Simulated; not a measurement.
# Cu3Pd: from the listed structure to its properties, part 2 of 4

Aim: for Cu3Pd, relax cell and atoms, see whether it has a gap, which orbitals make up the states near it and how charge is shared and fit an equation of state.

DFT r2SCAN, scalar-relativistic, plane waves, PAW. The steps go on from the part before.

## Step 3: The relaxation

Contents of input.yaml:

```yaml
crystal:
  lattice:
    - [3.722, 0.0, 0.0]
    - [0.0, 3.722, 0.0]
    - [0.0, 0.0, 3.722]
  atoms:
    - { symbol: Cu, position: [0.0, 0.5, 0.5] }
    - { symbol: Cu, position: [0.5, 0.0, 0.5] }
    - { symbol: Cu, position: [0.5, 0.5, 0.0] }
    - { symbol: Pd, position: [0.0, 0.0, 0.0] }
basis:
  ecutwfc: 500
kpoints:
  mp_grid: { grid: [12, 12, 12] }
hamiltonian:
  xc: r2scan
scf:
  occupations: { method: gaussian, width: 0.1 }
output:
  forces: true
  stress: true
  eigenvalues: true
relax:
  adjacent_minimum: "off"
  f_tol: 0.005
  max_steps: 80
  cell: { stress_tol: 0.05 }
```

The run is started by

```
$ dft run input.yaml --threads 1 --pin off --max-ram 2560MiB --backend cpu --events-out ev --progress --plain --runs-dir out
```

The program printed:

```text
Warning: RAYON_NUM_THREADS=1 ignored (pool sized by the plan → 1); use --threads N
Engine: dft, x86_64-unknown-linux-gnu
Pseudopotentials: kind: paw
Pseudopotential: Cu, paw, valence charge 19, recommended cutoff 500 eV (meta_gga), Cu.paw
Pseudopotential: Pd, paw, valence charge 18, recommended cutoff 500 eV (meta_gga), Pd.paw
Functional definition: r2SCAN
  parameter k0 = 0.174
  parameter k1 = 0.065
  parameter a1 = 4.9479
  exchange = r2scan_x(k0 = k0, k1 = k1, a1 = a1)
  correlation = r2scan_c
Crystal: 4 atoms, lattice volume = 51.562 Å³
Basis set: ecut = 500 eV, 1357 PW (Γ), exchange–correlation on 120×120×120 points (64 copies of the dense FFT grid, shifted against one another)
Bands: 45, of which v1, the nominal top of the filled ones, is band 38 counted from 1 (37 counted from 0)
Symmetry: 48 space group operations
Space group: Pm-3m (ITA 221), of the structure as read, at distance tolerance 3.7e-5 Å
k-points: 84 of 1728
Non-local potential: Cu, projectors of the file, l = 0: 3, l = 1: 2, l = 2: 3, l = 3: 1
Non-local potential: Pd, projectors of the file, l = 0: 2, l = 1: 2, l = 2: 2, l = 3: 1
PAW form: soft (Blöchl's): semilocal exchange-correlation on the pseudo side does not see the compensation charge
PAW frozen core: Cu, regenerated for the run's functional (the file was generated under x = pbe(κ = 0.804, μ = 0.2195149727645171), c = pbe(β = 0.06672455060314922))
PAW frozen core: Pd, regenerated for the run's functional (the file was generated under x = pbe(κ = 0.804, μ = 0.2195149727645171), c = pbe(β = 0.06672455060314922))
PAW one-centre angular grid: Cu, 590 points (default); XC on 160 Gauss nodes
PAW one-centre angular grid: Pd, 590 points (default); XC on 160 Gauss nodes
Initial density: superposition of atomic densities (neutral atoms: chi_scale 0, normalization atom), corrected by the library's trained network
Initial wavefunctions: pseudopotential atomic-orbital guess
Functional: x = r2scan, c = r2scan; τ floored in thin density (d = 2e-4 eV/Å³)
SCF iter   1: F=—  HF=-26879.894062 eV  |F-HF|=—  |Δ(HF+E_count)|=         —  Δρ=4.05e-2  dr2=4.74e-1  dr2_τ=1.01e-2  ethr=1.77e-3  ⟨swp⟩=5.7  Hψ=14002  notcnv=0  defer=40
preconditioner: auto → Kerker (q_TF=auto, 2.904 Å⁻¹)  [metal: Δε(μ)=0.023 eV  Ē_g=10.142 eV  σ=0.100 eV  W_gap=0.13  n_scr=18 (ndim 8)  ℏωp=33.9 eV  f_vac=0.000  D(μ)=1.14/eV (n_scr^D=6)]
SCF iter   2: F=—  HF=-26879.870835 eV  |F-HF|=—  |Δ(HF+E_count)|=   2.32e-2  Δρ=1.90e-2  dr2=1.14e-1  dr2_τ=6.30e-3  ethr=6.33e-4  ⟨swp⟩=2.0  Hψ=6548  notcnv=0  defer=169
SCF iter   3: F=—  HF=-26879.831685 eV  |F-HF|=—  |Δ(HF+E_count)|=   3.92e-2  Δρ=1.08e-2  dr2=3.78e-2  dr2_τ=8.30e-4  ethr=1.52e-4  ⟨swp⟩=2.1  Hψ=6055  notcnv=0  defer=169
SCF iter   4: F=—  HF=-26879.824835 eV  |F-HF|=—  |Δ(HF+E_count)|=   6.85e-3  Δρ=3.11e-3  dr2=4.50e-3  dr2_τ=2.61e-4  ethr=5.03e-5  ⟨swp⟩=1.0  Hψ=4443  notcnv=0  defer=169
SCF iter   5: F=—  HF=-26879.824117 eV  |F-HF|=—  |Δ(HF+E_count)|=   7.18e-4  Δρ=1.23e-3  dr2=5.38e-4  dr2_τ=1.22e-5  ethr=6.00e-6  ⟨swp⟩=2.1  Hψ=4587  notcnv=0  defer=169
SCF iter   6: F=—  HF=-26879.824714 eV  |F-HF|=—  |Δ(HF+E_count)|=   5.97e-4  Δρ=3.32e-4  dr2=3.14e-5  dr2_τ=2.50e-6  ethr=7.18e-7  ⟨swp⟩=2.0  Hψ=6770  notcnv=0  defer=169
SCF iter   7: F=—  HF=-26879.824719 eV  |F-HF|=—  |Δ(HF+E_count)|=   4.76e-6  Δρ=1.04e-4  dr2=4.64e-6  dr2_τ=2.08e-7  ethr=4.18e-8  ⟨swp⟩=2.0  Hψ=6508  notcnv=0  defer=169
SCF iter   8: F=—  HF=-26879.824724 eV  |F-HF|=—  |Δ(HF+E_count)|=   4.98e-6  Δρ=2.86e-5  dr2=3.37e-7  dr2_τ=9.79e-9  ethr=6.18e-9  ⟨swp⟩=2.0  Hψ=5434  notcnv=0  defer=169
SCF iter   9: F=-26879.824725 eV  HF=-26879.824725 eV  |F-HF|=2.41e-8  |Δ(HF+E_count)|=   5.27e-7  Δρ=8.23e-6  dr2=2.59e-8  dr2_τ=7.54e-10  ethr=1.33e-10  ⟨swp⟩=8.2  Hψ=15984  notcnv=0
SCF 1 converged in 9 iterations: F = -26879.824725 eV  dr2 = 2.59e-8
relax step   1: F+E_penalty+E_count = -26879.82472457 eV  Δ(F+E_penalty+E_count) = +0.000e0 eV  max|allowed force component| = 3.098e-28 eV/Å  Δτ_max = 0.0000 Å  P = -6.109 GPa  Ω = 51.562 Å³  (9 SCF iters, dr2 threshold 1.00e-7 eV, accepted)
Crystal: 4 atoms, lattice volume = 49.950 Å³
Basis set: ecut = 500 eV, 1309 PW (Γ), exchange–correlation on 120×120×120 points (64 copies of the dense FFT grid, shifted against one another)
Initial density: handed on by an earlier stage of this run
Initial wavefunctions: those handed on with the density
iter 1 solved again at ethr=7.43e-5 eV; its pass at ethr=3.10e-3 eV (dr2=5.57e-2 eV) is discarded
SCF iter   1: F=—  HF=-26879.789815 eV  |F-HF|=—  |Δ(HF+E_count)|=         —  Δρ=1.17e-2  dr2=5.66e-2  dr2_τ=5.17e-2  ethr=7.43e-5  ⟨swp⟩=1.6  Hψ=15834  notcnv=0
preconditioner: auto → Kerker (q_TF=auto, 2.920 Å⁻¹)  [metal: Δε(μ)=0.030 eV  Ē_g=10.219 eV  σ=0.100 eV  W_gap=0.17  n_scr=18 (ndim 8)  ℏωp=34.5 eV  f_vac=0.000  D(μ)=1.29/eV (n_scr^D=6)]
SCF iter   2: F=—  HF=-26879.867363 eV  |F-HF|=—  |Δ(HF+E_count)|=   7.75e-2  Δρ=6.87e-3  dr2=1.11e-2  dr2_τ=1.17e-3  ethr=7.43e-5  ⟨swp⟩=2.0  Hψ=6334  notcnv=0
SCF iter   3: F=—  HF=-26879.864552 eV  |F-HF|=—  |Δ(HF+E_count)|=   2.81e-3  Δρ=2.12e-3  dr2=1.44e-3  dr2_τ=1.95e-4  ethr=1.48e-5  ⟨swp⟩=2.0  Hψ=6381  notcnv=0  defer=14
SCF iter   4: F=—  HF=-26879.864575 eV  |F-HF|=—  |Δ(HF+E_count)|=   2.27e-5  Δρ=9.72e-4  dr2=3.19e-4  dr2_τ=2.31e-5  ethr=1.92e-6  ⟨swp⟩=2.4  Hψ=5308  notcnv=0  defer=14
SCF iter   5: F=—  HF=-26879.864741 eV  |F-HF|=—  |Δ(HF+E_count)|=   1.66e-4  Δρ=5.15e-4  dr2=1.49e-4  dr2_τ=2.07e-6  ethr=4.25e-7  ⟨swp⟩=2.0  Hψ=5470  notcnv=0  defer=14
SCF iter   6: F=—  HF=-26879.864770 eV  |F-HF|=—  |Δ(HF+E_count)|=   2.93e-5  Δρ=1.11e-4  dr2=6.25e-6  dr2_τ=6.15e-7  ethr=1.99e-7  ⟨swp⟩=2.0  Hψ=5350  notcnv=0  defer=14
SCF iter   7: F=—  HF=-26879.864773 eV  |F-HF|=—  |Δ(HF+E_count)|=   2.99e-6  Δρ=8.48e-5  dr2=2.91e-6  dr2_τ=2.50e-8  ethr=8.33e-9  ⟨swp⟩=2.0  Hψ=6531  notcnv=0  defer=14
SCF iter   8: F=—  HF=-26879.864773 eV  |F-HF|=—  |Δ(HF+E_count)|=   3.46e-7  Δρ=3.77e-5  dr2=8.77e-7  dr2_τ=2.75e-8  ethr=3.87e-9  ⟨swp⟩=2.0  Hψ=5037  notcnv=0  defer=14
SCF iter   9: F=-26879.864773 eV  HF=-26879.864773 eV  |F-HF|=9.09e-10  |Δ(HF+E_count)|=   8.84e-8  Δρ=6.65e-6  dr2=1.94e-8  dr2_τ=3.61e-10  ethr=5.33e-10  ⟨swp⟩=6.9  Hψ=15544  notcnv=0
SCF 2 converged in 9 iterations: F = -26879.864773 eV  dr2 = 1.94e-8
relax step   2: F+E_penalty+E_count = -26879.86477339 eV  Δ(F+E_penalty+E_count) = -4.005e-2 eV  max|allowed force component| = 5.654e-29 eV/Å  Δτ_max = 0.0000 Å  P = -1.388 GPa  Ω = 49.950 Å³  energy of the carried Pulay correction = +1.524e-3 eV  (9 SCF iters, dr2 threshold 4.00e-7 eV, accepted)
Crystal: 4 atoms, lattice volume = 49.495 Å³
Basis set: ecut = 500 eV, 1237 PW (Γ), exchange–correlation on 120×120×120 points (64 copies of the dense FFT grid, shifted against one another)
iter 1 solved again at ethr=6.72e-6 eV; its pass at ethr=3.10e-3 eV (dr2=5.04e-3 eV) is discarded
SCF iter   1: F=—  HF=-26879.860789 eV  |F-HF|=—  |Δ(HF+E_count)|=         —  Δρ=3.44e-3  dr2=4.77e-3  dr2_τ=4.38e-3  ethr=6.72e-6  ⟨swp⟩=2.0  Hψ=13565  notcnv=0
preconditioner: auto → Kerker (q_TF=auto, 2.924 Å⁻¹)  [metal: Δε(μ)=0.045 eV  Ē_g=10.327 eV  σ=0.100 eV  W_gap=0.25  n_scr=18 (ndim 8)  ℏωp=34.6 eV  f_vac=0.000  D(μ)=1.29/eV (n_scr^D=6)]
SCF iter   2: F=—  HF=-26879.867258 eV  |F-HF|=—  |Δ(HF+E_count)|=   6.47e-3  Δρ=2.07e-3  dr2=1.01e-3  dr2_τ=9.66e-5  ethr=6.36e-6  ⟨swp⟩=2.1  Hψ=5626  notcnv=0
SCF iter   3: F=—  HF=-26879.866997 eV  |F-HF|=—  |Δ(HF+E_count)|=   2.61e-4  Δρ=6.03e-4  dr2=1.14e-4  dr2_τ=1.71e-5  ethr=1.34e-6  ⟨swp⟩=2.0  Hψ=5508  notcnv=0
SCF iter   4: F=—  HF=-26879.867003 eV  |F-HF|=—  |Δ(HF+E_count)|=   5.55e-6  Δρ=2.88e-4  dr2=2.76e-5  dr2_τ=1.97e-6  ethr=1.52e-7  ⟨swp⟩=1.8  Hψ=5440  notcnv=0
SCF iter   5: F=—  HF=-26879.867018 eV  |F-HF|=—  |Δ(HF+E_count)|=   1.49e-5  Δρ=1.58e-4  dr2=1.34e-5  dr2_τ=1.97e-7  ethr=3.68e-8  ⟨swp⟩=2.0  Hψ=5660  notcnv=0
SCF iter   6: F=—  HF=-26879.867020 eV  |F-HF|=—  |Δ(HF+E_count)|=   2.41e-6  Δρ=3.28e-5  dr2=5.98e-7  dr2_τ=5.23e-8  ethr=1.79e-8  ⟨swp⟩=2.1  Hψ=5600  notcnv=0
SCF iter   7: F=-26879.867020 eV  HF=-26879.867020 eV  |F-HF|=1.24e-7  |Δ(HF+E_count)|=   2.46e-7  Δρ=2.75e-5  dr2=3.20e-7  dr2_τ=3.18e-9  ethr=5.33e-10  ⟨swp⟩=5.1  Hψ=14771  notcnv=0
SCF 3 converged in 7 iterations: F = -26879.867020 eV  dr2 = 3.20e-7
relax step   3: F+E_penalty+E_count = -26879.86702014 eV  Δ(F+E_penalty+E_count) = -2.247e-3 eV  max|allowed force component| = 7.291e-30 eV/Å  Δτ_max = 0.0000 Å  P = +0.128 GPa  Ω = 49.495 Å³  energy of the carried Pulay correction = +1.962e-3 eV  (7 SCF iters, dr2 threshold 4.00e-7 eV, accepted)
Crystal: 4 atoms, lattice volume = 49.533 Å³
iter 1 solved again at ethr=4.03e-8 eV; its pass at ethr=3.10e-3 eV (dr2=3.03e-5 eV) is discarded
SCF iter   1: F=—  HF=-26879.866953 eV  |F-HF|=—  |Δ(HF+E_count)|=         —  Δρ=2.69e-4  dr2=2.93e-5  dr2_τ=3.12e-5  ethr=4.03e-8  ⟨swp⟩=2.2  Hψ=13458  notcnv=0
preconditioner: auto → Kerker (q_TF=auto, 2.924 Å⁻¹)  [metal: Δε(μ)=0.019 eV  Ē_g=10.328 eV  σ=0.100 eV  W_gap=0.11  n_scr=18 (ndim 8)  ℏωp=34.6 eV  f_vac=0.000  D(μ)=1.31/eV (n_scr^D=6)]
SCF iter   2: F=—  HF=-26879.867000 eV  |F-HF|=—  |Δ(HF+E_count)|=   4.68e-5  Δρ=1.78e-4  dr2=7.35e-6  dr2_τ=6.52e-7  ethr=3.90e-8  ⟨swp⟩=2.1  Hψ=5852  notcnv=0
SCF iter   3: F=—  HF=-26879.866998 eV  |F-HF|=—  |Δ(HF+E_count)|=   1.86e-6  Δρ=4.29e-5  dr2=5.20e-7  dr2_τ=1.15e-7  ethr=9.80e-9  ⟨swp⟩=2.0  Hψ=5487  notcnv=0
SCF iter   4: F=—  HF=-26879.866998 eV  |F-HF|=—  |Δ(HF+E_count)|=   6.13e-8  Δρ=2.44e-5  dr2=1.18e-7  dr2_τ=1.23e-8  ethr=6.93e-10  ⟨swp⟩=2.3  Hψ=6261  notcnv=0
SCF iter   5: F=—  HF=-26879.866998 eV  |F-HF|=—  |Δ(HF+E_count)|=   1.20e-7  Δρ=1.28e-5  dr2=5.96e-8  dr2_τ=1.13e-9  ethr=5.42e-11  ⟨swp⟩=4.2  Hψ=12942  notcnv=0
SCF iter   6: F=-26879.866998 eV  HF=-26879.866998 eV  |F-HF|=5.46e-10  |Δ(HF+E_count)|=   1.40e-8  Δρ=2.02e-6  dr2=1.16e-9  dr2_τ=2.43e-10  ethr=5.42e-11  ⟨swp⟩=4.5  Hψ=12627  notcnv=0
SCF 4 converged in 6 iterations: F = -26879.866998 eV  dr2 = 1.16e-9
relax step   4: F+E_penalty+E_count = -26879.86699849 eV  Δ(F+E_penalty+E_count) = +2.165e-5 eV  max|allowed force component| = 9.664e-30 eV/Å  Δτ_max = 0.0000 Å  P = -0.002 GPa  Ω = 49.533 Å³  energy of the carried Pulay correction = +1.926e-3 eV  (6 SCF iters, dr2 threshold 4.07e-8 eV, accepted)
Basis set: ecut = 500 eV, 1237 PW (Γ), exchange–correlation on 108×108×108 points (64 copies of the dense FFT grid, shifted against one another)
Initial wavefunctions: pseudopotential atomic-orbital guess (no wavefunctions were taken with the density)
iter 1 solved again at ethr=9.50e-9 eV; its pass at ethr=3.10e-3 eV (dr2=7.12e-6 eV) is discarded
SCF iter   1: F=—  HF=-26879.865326 eV  |F-HF|=—  |Δ(HF+E_count)|=         —  Δρ=1.32e-4  dr2=1.51e-6  dr2_τ=6.92e-6  ethr=9.50e-9  ⟨swp⟩=3.8  Hψ=24341  notcnv=0
preconditioner: auto → Kerker (q_TF=auto, 2.924 Å⁻¹)  [metal: Δε(μ)=0.018 eV  Ē_g=10.327 eV  σ=0.100 eV  W_gap=0.10  n_scr=18 (ndim 8)  ℏωp=34.6 eV  f_vac=0.000  D(μ)=1.31/eV (n_scr^D=6)]
SCF iter   2: F=—  HF=-26879.865326 eV  |F-HF|=—  |Δ(HF+E_count)|=   2.96e-7  Δρ=1.27e-4  dr2=3.58e-6  dr2_τ=3.53e-7  ethr=2.01e-9  ⟨swp⟩=2.0  Hψ=6682  notcnv=0
SCF iter   3: F=—  HF=-26879.865327 eV  |F-HF|=—  |Δ(HF+E_count)|=   6.02e-7  Δρ=6.13e-5  dr2=1.02e-6  dr2_τ=1.16e-7  ethr=2.01e-9  ⟨swp⟩=2.0  Hψ=6939  notcnv=0
SCF iter   4: F=—  HF=-26879.865326 eV  |F-HF|=—  |Δ(HF+E_count)|=   4.01e-7  Δρ=1.03e-5  dr2=5.38e-8  dr2_τ=1.43e-8  ethr=1.37e-9  ⟨swp⟩=2.0  Hψ=5516  notcnv=0
SCF iter   5: F=—  HF=-26879.865326 eV  |F-HF|=—  |Δ(HF+E_count)|=   3.15e-8  Δρ=5.49e-6  dr2=4.26e-9  dr2_τ=5.80e-10  ethr=7.17e-11  ⟨swp⟩=2.0  Hψ=5261  notcnv=0
SCF iter   6: F=—  HF=-26879.865326 eV  |F-HF|=—  |Δ(HF+E_count)|=   2.02e-8  Δρ=4.67e-6  dr2=6.68e-9  dr2_τ=1.86e-10  ethr=5.68e-12  ⟨swp⟩=2.0  Hψ=6939  notcnv=0
SCF iter   7: F=—  HF=-26879.865326 eV  |F-HF|=—  |Δ(HF+E_count)|=  6.18e-11  Δρ=4.39e-7  dr2=7.16e-11  dr2_τ=5.66e-12  ethr=5.68e-12  ⟨swp⟩=2.0  Hψ=5522  notcnv=0
SCF iter   8: F=-26879.865326 eV  HF=-26879.865326 eV  |F-HF|=3.64e-12  |Δ(HF+E_count)|=  5.09e-11  Δρ=1.95e-7  dr2=2.34e-11  dr2_τ=5.57e-13  ethr=1.00e-12  ⟨swp⟩=4.0  Hψ=12433  notcnv=0
SCF 5 converged in 8 iterations: F = -26879.865326 eV  dr2 = 2.34e-11
relax step   5: F+E_penalty+E_count = -26879.86532620 eV  Δ(F+E_penalty+E_count) = +1.672e-3 eV  max|allowed force component| = 8.415e-30 eV/Å  Δτ_max = 0.0000 Å  P = -0.042 GPa  Ω = 49.533 Å³  stress off target by 4.15e-2 GPa  SCF on the basis re-selected at this cell (its energy is not comparable with the rows above)  (8 SCF iters)
basis re-selected at this cell: Δ(F+E_penalty+E_count) = +1.672e-3 eV, ΔP = -0.040 GPa vs the last step (what re-selecting the basis moved, of the pressure what is left beyond the Pulay correction that the steps carried, after the strain that the cell walked since its last selection, with what the two solves' SCF thresholds leave and, on support functions, any second-order correction that the steps lacked; it is no measure of the basis error at this ecutwfc). The dense FFT grid was sized anew with the basis: this SCF ran on 27×27×27 points, the steps before it on 30×30×30, so part of this shift can come from that change (see relax.cell in the input reference). This SCF's stress stands 4.15e-2 GPa from its target on what of the cell is left free (relax.cell.stress_tol is 5.00e-2 GPa) and its largest allowed force component is 8.41e-30 eV/Å (relax.f_tol is 5.00e-3 eV/Å): within both
SCF converged after 8 iterations
Free energy (F): -26879.865326 eV
Harris-Foulkes:  -26879.865326 eV  (|F-HF|=3.64e-12)
Internal energy: -26879.858773 eV  (E = F + TS)
E sigma→0 (E₀):  -26879.862050 eV
Entropy (-TS):   -0.006553 eV (-1.638 meV/atom)
Fermi energy:    17.627133 eV
--- Per-component energies (eV) ---
  E_band       = -1272.244662
  E_kinetic    = 1416.508028
  E_local      = -13970.524167  (includes V_loc(G=0)·N_el)
  E_nonlocal   = 1409.265676
  E_hartree    = 6133.023440
  E_xc         = -411.623554
  E_vxc        = -606.345281  (∫ρ·V_xc dr)
  E_paw        = -8811.847783  (= ΣΔE_a)
  E_vpaw       = -1831.157173  (= ΣTr[D̂ρ^β])
  E_aug_tail   = 0.000473  (compensation charges beyond the density's cutoff)
  E_vtau       = 43.961197  (kinetic-family band-sum trace: ∫τ·v_τ [+ j·A + Jᵃ·Aᵃ] dr)
  E_ewald      = -12643.305476
  E_core_change = -1.355411  (= ΣΔE_core)
  E_smearing   = -0.006553  (= −TS)
  E_closure    = 0.000000  (closes the sum)
  Σ components = -26879.865326   (vs F -26879.865326, Δ=0.00e0)
--- Forces (eV/Å), atoms counted from 1 ---
  atom   1  Cu     0.00000000     0.00000000    -0.00000000
  atom   2  Cu    -0.00000000    -0.00000000    -0.00000000
  atom   3  Cu     0.00000000     0.00000000     0.00000000
  atom   4  Pd     0.00000000     0.00000000    -0.00000000
  max |Σ_I F_I| component: 1.95e-29 eV/Å
--- Stress (GPa, compression-positive) ---
       -0.041519      -0.000000      -0.000000
       -0.000000      -0.041519      -0.000000
       -0.000000      -0.000000      -0.041519
  P = ⅓ Tr σ = -0.0415 GPa (-0.415 kbar)
--- Band table (eV; the first three rows and the last of 84) ---
  k-point 0: bands = ["-98.4035", "-98.3925", "-98.3925", "-69.0065", "-54.2703", "-54.2703", "-54.2703", "-54.2088", "-54.2088", "-54.2088", "-54.1994", "-54.1994", "-54.1994", "-33.9117", "-33.9117", "-33.9117", "8.6599", "12.2167", "12.2167", "12.9922", "12.9922", "12.9922", "13.1416", "14.8206", "14.8206", "14.8206", "15.7247", "15.7247", "16.2110", "16.3668", "16.3668", "16.3668", "16.6921", "16.6921", "17.1607", "17.1607", "17.1607", "19.8523", "19.8523", "19.8523", "26.3382", "26.4835", "26.4835", "30.4169", "30.4169"]
  k-point 1: bands = ["-98.4033", "-98.3927", "-98.3925", "-69.0065", "-54.2698", "-54.2698", "-54.2695", "-54.2089", "-54.2089", "-54.2088", "-54.2004", "-54.1998", "-54.1998", "-33.9124", "-33.9117", "-33.9117", "8.7488", "12.2550", "12.2583", "13.0180", "13.0222", "13.0222", "13.1675", "14.7908", "14.8433", "14.8433", "15.6999", "15.7335", "16.1882", "16.2749", "16.2749", "16.3669", "16.6463", "16.6648", "16.9998", "16.9998", "17.1589", "19.3892", "20.1356", "20.1356", "26.3962", "26.4728", "27.0510", "30.2147", "30.3307"]
  k-point 2: bands = ["-98.4028", "-98.3931", "-98.3925", "-69.0064", "-54.2685", "-54.2685", "-54.2669", "-54.2094", "-54.2094", "-54.2089", "-54.2030", "-54.2006", "-54.2006", "-33.9141", "-33.9118", "-33.9118", "9.0124", "12.3509", "12.3772", "13.0935", "13.1124", "13.1124", "13.2442", "14.7045", "14.9109", "14.9109", "15.6280", "15.7585", "15.9898", "15.9898", "16.1173", "16.3670", "16.5074", "16.5922", "16.6913", "16.6913", "17.1542", "18.3636", "20.8283", "20.8283", "26.4319", "26.4420", "28.5363", "29.7339", "29.8242"]
  k-point 83: bands = ["-98.3961", "-98.3961", "-98.3961", "-69.0057", "-54.3044", "-54.2396", "-54.2396", "-54.2396", "-54.2269", "-54.2269", "-54.1874", "-54.1874", "-54.1874", "-33.9182", "-33.9182", "-33.9182", "12.0977", "12.0977", "12.0977", "13.1989", "14.5722", "14.5722", "14.7549", "14.7549", "14.7549", "14.8481", "14.8481", "14.8481", "16.2291", "16.2291", "16.2291", "16.6566", "16.6566", "16.6566", "16.7710", "16.8019", "16.8019", "17.5250", "17.5250", "17.5250", "22.8669", "22.8669", "22.8669", "23.5720", "37.9926"]
--- Relaxed structure (4 steps of the walk, 4 accepted, 1 SCFs on fresh bases) ---
  F+E_penalty+E_count = -26879.86532620 eV   max|allowed force component| = 8.415e-30 eV/Å   (the final SCF, on the basis selected at the relaxed cell)
  cell:  # Å, volume = 49.5327 Å³
    - [3.6725175388390476, 4.333342374871281e-34, -3.209883240645393e-35]
    - [4.333342374871281e-34, 3.6725175388390476, 8.024708101613482e-35]
    - [-6.419766481290786e-35, 4.814824860968089e-35, 3.6725175388390476]
  atoms:
    - { symbol: Cu, position: [2.845946989287585e-34, 0.5, 0.5] }
    - { symbol: Cu, position: [0.5, 8.624081785665404e-36, 0.5] }
    - { symbol: Cu, position: [0.5, 0.5, 3.4496327142877107e-35] }
    - { symbol: Pd, position: [-4.312040892818938e-35, -8.624081785620873e-36, -3.449632714287674e-35] }
```

It took 4.5 min on 1 thread of Intel Xeon at 2.50GHz (Skylake/Cascade Lake), shared host; peak memory 0.61 GiB.

Step by step:

| step | E - E(step 1) (eV/cell) | largest force component (eV/Å) | pressure (GPa) | volume (Å³) |
| --- | --- | --- | --- | --- |
| 1 | 0.0000 | 0.0000 | -6.11 | 51.56 |
| 2 | -0.0400 | 0.0000 | -1.39 | 49.95 |
| 3 | -0.0423 | 0.0000 | 0.13 | 49.49 |
| 4 | -0.0423 | 0.0000 | 0.00 | 49.53 |
| 5 | -0.0406 | 0.0000 | -0.04 | 49.53 |

Step 1 is the start. Step 5 repeats the geometry before it on a plane-wave basis chosen anew for that cell, so its energy need not be comparable with the rows above.

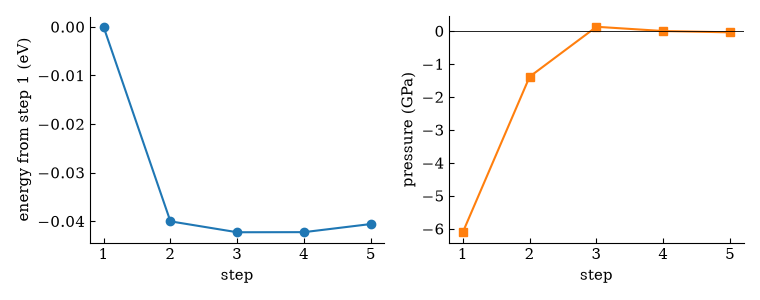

Energy and pressure along the relaxation.

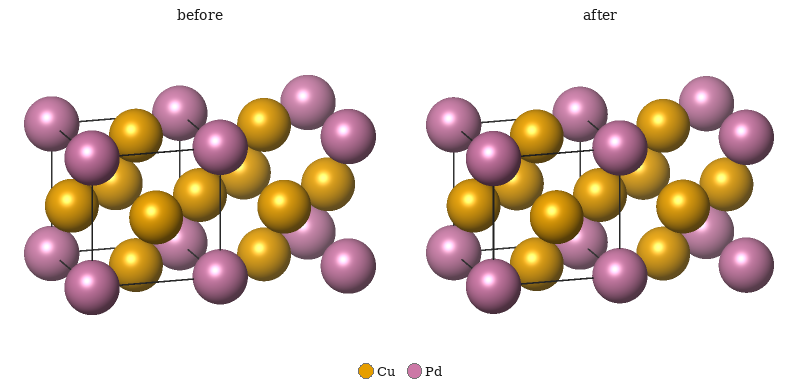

The structure before (left) and after (right) the relaxation, drawn at the same scale. The change is too small to see at this scale.

|  | before | after | change |
| --- | --- | --- | --- |
| a (Å) | 3.722 | 3.673 | -1.3 % |
| b (Å) | 3.722 | 3.673 | -1.3 % |
| c (Å) | 3.722 | 3.673 | -1.3 % |
| volume (Å³/atom) | 12.89 | 12.38 | -3.9 % |
| shortest distance (Å) | 2.632 | 2.597 | -1.3 % |
| space group (0.01 Å) | Pm-3m | Pm-3m | same |

Forces and stress were held to the start's 48 operations: a distortion of lower symmetry was not tested.

[end of part 2 of 4]
